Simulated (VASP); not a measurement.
# NiO: structure and properties in VASP

How well does PBE + D3(BJ) + U reproduce what experiment finds for NiO? The cell is relaxed first, and properties follow on it. The steps: full relaxation (PBE + D3(BJ) + U), single point with fields (PBE + D3(BJ) + U), band structure (PBE + D3(BJ) + U), total and projected DOS (PBE + D3(BJ) + U), zone-centre phonons (PBE + D3(BJ) + U), independent-particle dielectric function (PBE + D3(BJ) + U), core-level energies (PBE + D3(BJ) + U) and a single point (PBE + D3(BJ) + U), changed input. The start is a cell from a database of measured crystal structures.

Method: PBE with D3(BJ), DFT+U (Ni d 5 eV), spin-polarised from a ferromagnetic start (one magnetic atom a cell); plane waves and PAW (Ni, O), in the first sound run; inputs show where later runs differ, in VASP 6.6.1.

**What experiment says.**

“Plasma-assisted molecular beam epitaxy of NiO on GaN(00.1)” (2019, arxiv:1910.07810) quotes from earlier work for NiO, rock salt (bulk NiO foil, from earlier work): lattice constant a (cubic lattice constant from (200) peak) 0.4176 nm [Measured on a bulk NiO foil, from the authors' earlier cited work; derived from a single …].

## 1. Starting point

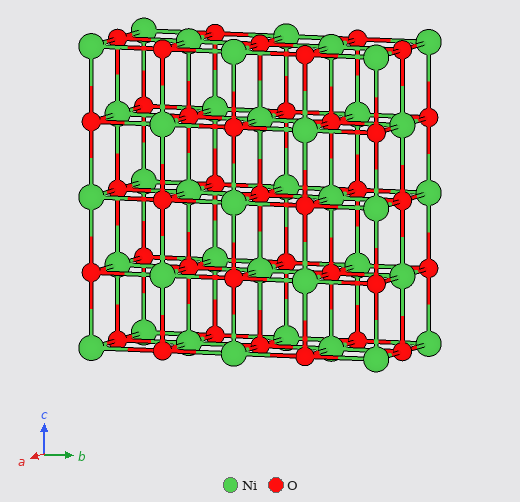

The cell as given, slightly off an axis (nickel green, oxygen red). 1×2×2 cells are drawn. This picture shows the conventional cell, with its axes. Some periodic images of atoms are drawn too.

Structure file:

```xyz
2
Lattice="0.0000 2.0859 2.0859 2.0859 0.0000 2.0859 2.0859 2.0859 0.0000" Properties=species:S:1:pos:R:3 pbc="T T T"
Ni    0.0000    0.0000    0.0000
O     2.0859    2.0859    2.0859
```

## 2. Full relaxation (PBE + D3(BJ) + U)

The start need not lie at this functional's minimum. ISIF = 3 frees volume, shape and positions, and EDIFFG sets the threshold on forces and stress at which the search stops. PBE, the usual starting point, adds the gradient of the density. A dispersion term adds the long-range attraction that semilocal functionals lack. D3 with Becke-Johnson damping keeps a finite attraction at short range. A Hubbard U penalises fractional filling of the localised shell, which semilocal functionals favour.

Contents of INCAR:

```
SYSTEM = NiO
PREC = Accurate
ENCUT = 520
EDIFF = 1E-06
NELM = 100
ISMEAR = 0
SIGMA = 0.05
LREAL = .FALSE.
ALGO = Normal
GGA = PE
IVDW = 12
NBANDS = 15
ISPIN = 2
MAGMOM = 1 0
LDAU = .TRUE.
LDAUTYPE = 2
LDAUL = 2 -1
LDAUU = 5 0
LDAUJ = 0 0
LDAUPRINT = 1
LASPH = .TRUE.
LMAXMIX = 4
LORBIT = 11
LWAVE = .FALSE.
LCHARG = .FALSE.
KPAR = 2
IBRION = 2
NSW = 60
ISIF = 3
EDIFFG = -0.01
```

Contents of POSCAR:

```
NiO
1.0
    0.0000000000      2.0859016414      2.0859016414
    2.0859016414      0.0000000000      2.0859016414
    2.0859016414      2.0859016414      0.0000000000
Ni O
1 1
Direct
    0.0000000000      0.0000000000      0.0000000000
    0.5000000000      0.5000000000      0.5000000000
```

Contents of KPOINTS:

```
Automatic mesh
0
Gamma
8 8 8
0 0 0
```

The projector-augmented-wave data sets are Ni and O (PBE family, release 64).

Run with:

```
$ mpirun -np 2 vasp_std
```

The program printed:

```text
[banner, memory and clock lines left out]
running    2 mpi-ranks, on    1 nodes
 distrk:  each k-point on    1 cores,    2 groups
 distr:  one band on    1 cores,    1 groups

 POSCAR found type information on POSCAR NiO
 POSCAR found :  2 types and       2 ions
 LDA part: xc-table for (Slater+PW92), standard interpolation
 POSCAR, INCAR and KPOINTS ok, starting setup
 FFT: planning ... GRIDC
 FFT: planning ... GRID_SOFT
 FFT: planning ... GRID
 WAVECAR not read
 entering main loop
       N       E                     dE             d eps       ncg     rms          rms(c)
DAV:   1     0.857229361682E+02    0.85723E+02   -0.75042E+03  1780   0.134E+03
DAV:   2    -0.505761659613E+01   -0.90781E+02   -0.79422E+02  1929   0.261E+02
DAV:   3    -0.990738557508E+01   -0.48498E+01   -0.47165E+01  1957   0.681E+01
DAV:   4    -0.994703644791E+01   -0.39651E-01   -0.39640E-01  2160   0.609E+00
DAV:   5    -0.994772160514E+01   -0.68516E-03   -0.68515E-03  2069   0.807E-01    0.167E+01
DAV:   6    -0.100049165572E+02   -0.57195E-01   -0.15386E+01  2028   0.787E+01    0.182E+01
DAV:   7    -0.100824625731E+02   -0.77546E-01   -0.13108E+00  1948   0.304E+01    0.904E+00
DAV:   8    -0.102551308176E+02   -0.17267E+00   -0.21166E-01  2046   0.494E+00    0.557E+00
DAV:   9    -0.103295928820E+02   -0.74462E-01   -0.47918E-02  2181   0.754E+00    0.446E-01
DAV:  10    -0.103345462805E+02   -0.49534E-02   -0.23143E-02  2308   0.218E+00    0.340E-01
DAV:  11    -0.103344883496E+02    0.57931E-04   -0.22217E-03  2254   0.111E+00    0.105E-01
DAV:  12    -0.103346931390E+02   -0.20479E-03   -0.18071E-04  2000   0.340E-01    0.456E-02
DAV:  13    -0.103347399835E+02   -0.46845E-04   -0.69590E-05  2517   0.181E-01    0.161E-02
DAV:  14    -0.103347444843E+02   -0.45008E-05   -0.16807E-05  2074   0.489E-02    0.549E-03
DAV:  15    -0.103347445497E+02   -0.65384E-07   -0.61891E-07  1118   0.133E-02
   1 F= -.10867380E+02 E0= -.10867380E+02  d E =-.108674E+02  mag=     2.0000
 curvature:   0.00 expect dE= 0.000E+00 dE for cont linesearch  0.000E+00
 trial: gam= 0.00000 g(F)=  0.501E-59 g(S)=  0.207E-02 ort = 0.000E+00 (trialstep = 0.100E+01)
 search vector abs. value=  0.207E-02
 bond charge predicted
       N       E                     dE             d eps       ncg     rms          rms(c)
DAV:   1    -0.103592608793E+02   -0.24516E-01   -0.26504E-01  1859   0.101E+01    0.106E+00
DAV:   2    -0.103412270694E+02    0.18034E-01   -0.37950E-02  1964   0.497E+00    0.680E-01
DAV:   3    -0.103400463850E+02    0.11807E-02   -0.23851E-03  1878   0.582E-01    0.444E-01
DAV:   4    -0.103398947338E+02    0.15165E-03   -0.15425E-04  1839   0.204E-01    0.159E-01
DAV:   5    -0.103397429006E+02    0.15183E-03   -0.93719E-05  2460   0.172E-01    0.435E-02
DAV:   6    -0.103397363895E+02    0.65111E-05   -0.34940E-05  1930   0.102E-01    0.136E-02
DAV:   7    -0.103397382391E+02   -0.18496E-05   -0.31412E-06  1745   0.283E-02    0.630E-03
DAV:   8    -0.103397390776E+02   -0.83857E-06   -0.15608E-06  1040   0.233E-02
   2 F= -.10867630E+02 E0= -.10867630E+02  d E =-.250064E-03  mag=     2.0000
 trial-energy change:   -0.000250  1 .order   -0.000171   -0.002071    0.001730
 step:   0.5755(harm=  0.5449)  dis= 0.00000  next Energy=   -10.867991 (dE=-0.611E-03)
 bond charge predicted
       N       E                     dE             d eps       ncg     rms          rms(c)
DAV:   1    -0.103415487522E+02   -0.18105E-02   -0.47243E-02  1866   0.426E+00    0.449E-01
DAV:   2    -0.103382965987E+02    0.32522E-02   -0.68062E-03  1950   0.209E+00    0.283E-01
DAV:   3    -0.103380836451E+02    0.21295E-03   -0.41493E-04  1839   0.236E-01    0.186E-01
DAV:   4    -0.103380557346E+02    0.27911E-04   -0.25416E-05  1861   0.852E-02    0.658E-02
DAV:   5    -0.103380298896E+02    0.25845E-04   -0.17560E-05  2414   0.734E-02    0.169E-02
DAV:   6    -0.103380296431E+02    0.24654E-06   -0.59438E-06  1867   0.432E-02
   3 F= -.10867985E+02 E0= -.10867985E+02  d E =-.604965E-03  mag=     2.0000
 curvature:  -0.27 expect dE=-0.194E-05 dE for cont linesearch -0.194E-05
 trial: gam= 0.00000 g(F)=  0.603E-63 g(S)=  0.715E-05 ort =-0.122E-03 (trialstep = 0.915E+00)
 search vector abs. value=  0.715E-05
 reached required accuracy - stopping structural energy minimisation
```

It took 44 s on 2 MPI ranks of Intel Xeon Platinum 8375C at 2.90GHz (Ice Lake), shared host; peak memory 0.31 GiB.

The logs omit lines about the potential files and the build; timing stands in the text.

From OUTCAR (step 2):

```text
ion  position               nearest neighbor table
   1  0.000  0.000  0.000-   2 2.09   2 2.09   2 2.09   2 2.09   2 2.09   2 2.09
   2  0.500  0.500  0.500-   1 2.09   1 2.09   1 2.09   1 2.09   1 2.09   1 2.09

  LATTYP: Found a face centered cubic cell.
 ALAT       =     4.1718032828

 Subroutine GETGRP returns: Found 48 space group operations
 (whereof 48 operations were pure point group operations)

The static configuration has the point symmetry O_h .

 Found     29 irreducible k-points:

   k-points           NKPTS =     29   k-points in BZ     NKDIM =     29   number of bands    NBANDS=     15

   dimension x,y,z NGX =    24 NGY =   24 NGZ =   24
   dimension x,y,z NGXF=    48 NGYF=   48 NGZF=   48

   ENCUT  =  520.0 eV  38.22 Ry    6.18 a.u.   5.48  5.48  5.48*2*pi/ulx,y,z

   NELECT =      16.0000    total number of electrons

 k-points in reciprocal lattice and weights: Automatic mesh
   0.00000000  0.00000000  0.00000000       0.002
   0.12500000  0.00000000  0.00000000       0.016
   0.25000000  0.00000000  0.00000000       0.016
   0.37500000  0.00000000  0.00000000       0.016
   0.50000000  0.00000000  0.00000000       0.008
   0.12500000  0.12500000  0.00000000       0.012
   0.25000000  0.12500000  0.00000000       0.047
   0.37500000  0.12500000  0.00000000       0.047
   0.50000000  0.12500000  0.00000000       0.047
[...]
-0.37500000  0.50000000  0.12500000       0.023
  -0.25000000  0.50000000  0.25000000       0.012

 Edisp (eV)   -0.52789

atom =   1  type =  1  l = 2

 onsite density matrix

spin component  1

  0.9800  0.0000  0.0000  0.0000 -0.0000
  0.0000  0.9800  0.0000 -0.0000  0.0000
  0.0000  0.0000  1.0307  0.0000 -0.0000
  0.0000 -0.0000  0.0000  0.9800  0.0000
 -0.0000  0.0000 -0.0000  0.0000  1.0307

spin component  2

  0.9780  0.0000 -0.0000  0.0000  0.0000
  0.0000  0.9780  0.0000 -0.0000 -0.0000
 -0.0000  0.0000  0.1533  0.0000 -0.0000
  0.0000 -0.0000  0.0000  0.9780 -0.0000
  0.0000 -0.0000 -0.0000 -0.0000  0.1533

 occupancies and eigenvectors

  o =  0.1533  v =  0.0000  0.0000  0.0000  0.0000  0.0000  0.0000 -0.0000  0.0043  0.0000  1.0000      0.0000  0.0000  0.0000  0.0000  0.0000  0.0000  0.0000  0.0000  0.0000  0.0000
  o =  0.1533  v =  0.0000  0.0000  0.0000  0.0000  0.0000  0.0000  0.0000  1.0000  0.0000 -0.0043      0.0000  0.0000  0.0000  0.0000  0.0000  0.0000  0.0000  0.0000  0.0000  0.0000
  o =  0.9780  v =  0.0000  0.0000  0.0000  0.0000  0.0000  0.0000 -0.9978 -0.0000 -0.0663 -0.0000      0.0000  0.0000  0.0000  0.0000  0.0000  0.0000  0.0000  0.0000  0.0000  0.0000
  o =  0.9780  v =  0.0000  0.0000  0.0000  0.0000  0.0000  0.0000 -0.0663 -0.0000  0.9978 -0.0000      0.0000  0.0000  0.0000  0.0000  0.0000  0.0000  0.0000  0.0000  0.0000  0.0000
  o =  0.9780  v =  0.0000  0.0000  0.0000  0.0000  0.0000  1.0000  0.0000  0.0000  0.0000  0.0000      0.0000  0.0000  0.0000  0.0000  0.0000  0.0000  0.0000  0.0000  0.0000  0.0000
  o =  0.9800  v =  0.0000  0.9989  0.0000  0.0467 -0.0000  0.0000  0.0000  0.0000  0.0000  0.0000      0.0000  0.0000  0.0000  0.0000  0.0000  0.0000  0.0000  0.0000  0.0000  0.0000
  o =  0.9800  v =  0.0000 -0.0467  0.0000  0.9989  0.0000  0.0000  0.0000  0.0000  0.0000  0.0000      0.0000  0.0000  0.0000  0.0000  0.0000  0.0000  0.0000  0.0000  0.0000  0.0000
  o =  0.9800  v =  1.0000  0.0000  0.0000  0.0000  0.0000  0.0000  0.0000  0.0000  0.0000  0.0000      0.0000  0.0000  0.0000  0.0000  0.0000  0.0000  0.0000  0.0000  0.0000  0.0000
  o =  1.0307  v =  0.0000 -0.0000 -0.0507  0.0000 -0.9987  0.0000  0.0000  0.0000  0.0000  0.0000      0.0000  0.0000  0.0000  0.0000  0.0000  0.0000  0.0000  0.0000  0.0000  0.0000
  o =  1.0307  v =  0.0000  0.0000 -0.9987 -0.0000  0.0507  0.0000  0.0000  0.0000  0.0000  0.0000      0.0000  0.0000  0.0000  0.0000  0.0000  0.0000  0.0000  0.0000  0.0000  0.0000

 average (electrostatic) potential at core
       1 -84.4058       2 -67.5731

 E-fermi :   7.1862

 spin component 1
 k-point     1 :       0.0000    0.0000    0.0000
  band No.  band energies     occupation
    ...
      5       2.4124      1.00000
      6       2.4124      1.00000
      7       5.2877      1.00000
      8       5.2877      1.00000
      9       5.2877      1.00000
     10       9.4637      0.00000
     11      25.1122      0.00000
     12      25.1123      0.00000
     13      25.1123      0.00000
     14      25.7527      0.00000
    ...

 k-point     2 :       0.1250    0.0000    0.0000
  band No.  band energies     occupation
    ...
      5       2.4574      1.00000
      6       2.4574      1.00000
      7       4.5534      1.00000
      8       5.6016      1.00000
      9       5.6016      1.00000
     10      10.5155      0.00000
     11      22.1701      0.00000
     12      24.9141      0.00000
     13      24.9141      0.00000
     14      27.7657      0.00000
    ...

 k-point     3 :       0.2500    0.0000    0.0000
  band No.  band energies     occupation
    ...
      5       2.6394      1.00000
      6       2.6395      1.00000
      7       3.9928      1.00000
      8       6.2282      1.00000
      9       6.2283      1.00000
     10      12.2331      0.00000
     11      19.5768      0.00000
     12      23.6258      0.00000
     13      23.6258      0.00000
     14      27.8284      0.00000
    ...

 k-point     4 :       0.3750    0.0000    0.0000
  band No.  band energies     occupation
    ...
      5       2.8549      1.00000
      6       2.8549      1.00000
      7       4.0378      1.00000
      8       6.7547      1.00000
      9       6.7547      1.00000
     10      13.3006      0.00000
     11      18.1604      0.00000
     12      22.2772      0.00000
     13      22.2772      0.00000
     14      27.8170      0.00000
    ...

 k-point     5 :       0.5000    0.0000    0.0000
  band No.  band energies     occupation
    ...
      5       2.9489      1.00000
      6       2.9490      1.00000
      7       4.1238      1.00000
      8       6.9557      1.00000
      9       6.9557      1.00000
     10      13.4954      0.00000
     11      17.8800      0.00000
     12      21.7636      0.00000
     13      21.7636      0.00000
     14      27.9343      0.00000
    ...

 k-point     6 :       0.1250    0.1250    0.0000
  band No.  band energies     occupation
    ...
      5       2.3791      1.00000
      6       2.3791      1.00000
      7       4.9427      1.00000
      8       5.2933      1.00000
      9       5.2933      1.00000
     10      10.8947      0.00000
     11      22.2543      0.00000
     12      24.4920      0.00000
     13      24.4920      0.00000
     14      25.2199      0.00000
    ...

 Edisp (eV)   -0.52996

  Total      -0.00994    -0.00994    -0.00994     0.00000     0.00000    -0.00000
  in kB      -0.87152    -0.87152    -0.87152     0.00000     0.00000    -0.00000
  external pressure =       -0.87 kB  Pullay stress =        0.00 kB

  energy-cutoff  :      520.00
  volume of cell :       18.28
      direct lattice vectors                 reciprocal lattice vectors
    -0.000000000  2.090800282  2.090800282    -0.239142880  0.239142880  0.239142880
     2.090800282  0.000000000  2.090800282     0.239142880 -0.239142880  0.239142880
     2.090800282  2.090800282  0.000000000     0.239142880  0.239142880 -0.239142880

 POSITION                                       TOTAL-FORCE (eV/Angst)
 -----------------------------------------------------------------------------------
      0.00000      0.00000      0.00000         0.000000      0.000000      0.000000
      2.09080      2.09080      2.09080         0.000000     -0.000000     -0.000000
 -----------------------------------------------------------------------------------
    total drift:                                0.000000     -0.000000     -0.000000

  FREE ENERGIE OF THE ION-ELECTRON SYSTEM (eV)
  ---------------------------------------------------
  free  energy   TOTEN  =       -10.8679852824 eV

  energy  without entropy=      -10.8679852824  energy(sigma->0) =      -10.86798528

 reached required accuracy - stopping structural energy minimisation

 total charge
# of ion       s       p       d       tot
------------------------------------------
    1        0.342   0.421   8.216   8.979
    2        1.548   3.476   0.000   5.025
--------------------------------------------------
tot          1.891   3.897   8.216  14.003

 magnetization (x)
# of ion       s       p       d       tot
------------------------------------------
    1        0.011   0.014   1.759   1.784
    2        0.020   0.180   0.000   0.201
--------------------------------------------------
tot          0.032   0.194   1.759   1.985

[... 6 further parts left out ...]
```

CONTCAR:

```
NiO
   1.00000000000000
    -0.0000000000000000    2.0908002818911084    2.0908002818911084
     2.0908002818911084    0.0000000000000000    2.0908002818911084
     2.0908002818911084    2.0908002818911084    0.0000000000000000
  Ni              O
     1     1
Direct
     0.0000000000000000    0.0000000000000000    0.0000000000000000
     0.5000000000000000    0.5000000000000000    0.5000000000000000
```

The cell holds one magnetic atom, so no antiferromagnetic order fits into it. Experiment finds antiferromagnetic order in this phase (below 523 K, arxiv:1210.6675), so this ferromagnetic run describes another state. The gap is read on the k-mesh alone, so it is an upper bound where the band edges lie off the mesh. Direct gaps are counted within one spin. The valence top and the conduction bottom belong to opposite spins. The run keeps the 48 symmetry operations of its start, so it cannot find a distortion of lower symmetry.

Relaxation path:

```tsv
step	energy less that of the first step (eV)	largest force (eV/Å)	pressure (GPa)	volume (Å³)
1	0.0000	0.0000	1.49	18.15
2	-0.0002	0.0000	-1.23	18.37
3	-0.0006	0.0000	-0.09	18.28
```

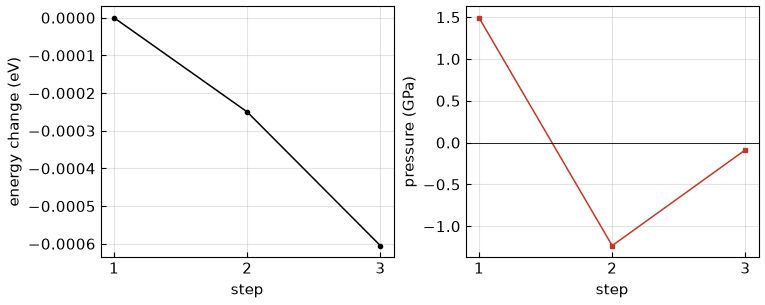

Energy and pressure along the relaxation.

```tsv
conventional cell, symmetrised	before	after	change
a (Å)	4.172	4.182	+0.2 %
b (Å)	4.172	4.182	+0.2 %
c (Å)	4.172	4.182	+0.2 %
volume (Å³/atom)	9.08	9.14	+0.7 %
```

Final coordinates:

```
Ni O
1.0
     0.00000    2.09080    2.09080
     2.09080    0.00000    2.09080
     2.09080    2.09080    0.00000
Ni O
1 1
Direct
  0.00000 0.00000 0.00000
  0.50000 0.50000 0.50000
```

This step gave:

```yaml
electrons: 16
bands: 15
irreducible_k_points: 29
symmetry_operations: 48
free_energy_toten: -10.87 eV
fermi_energy: 7.186 eV
pressure: -0.08715 GPa
moment_of_the_cell_from_the_last_line_of_the_log: 2 μB
metallic: no
valence_top_at_k: 0.5, 0, 0
conduction_bottom_at_k: 0, 0, 0
least_direct_gap_on_the_k_mesh_within_one_spin: 3.155 eV
scf_cycles_over_all_ionic_steps: 29
gap_on_the_k_mesh: 1.892 eV
```

Spin moment in the PAW sphere by atom:

```tsv
atom	spin moment in the PAW sphere (μB)
Ni1	1.78
O2	0.20
```

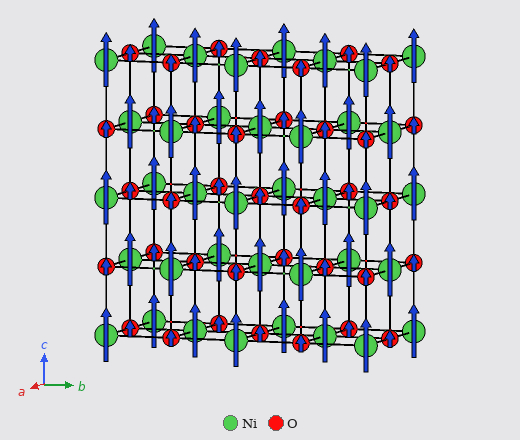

Spin moment in the PAW sphere as arrows, the longest 1.78 μB. Up and down stand for the sign. Arrows give size and sign along the axis of quantisation, drawn up and down the page. Each arrow also spans its atom, so small moments look longer than they are. 1×2×2 conventional cells are drawn. Some periodic images of atoms are drawn too.

It ends with forces that vanish by symmetry and a pressure of -0.09 GPa. The volume lies +0.7 % from that of the database's start.

(Part 1 of 6 ends here.)

[Lines on the potential files, build, host, timing and source positions are cut from VASP's logs without a mark.]

[Logs are printed without paths, hosts, clocks, repeated set-up lines and the standing remarks that a program may print on its own settings, such as how far it seeks lower states.]

[Hosts, paths, dates, database ids (printed as entryN), source tags and the programs' standing remarks are cut or masked in the printed files.]

[A measured line is paired with the nearest computed mode of its activity, which favours agreement.]

[In band tables of VASP the shares of atoms and orbitals are scaled to a sum of 1 inside the atoms' spheres.]
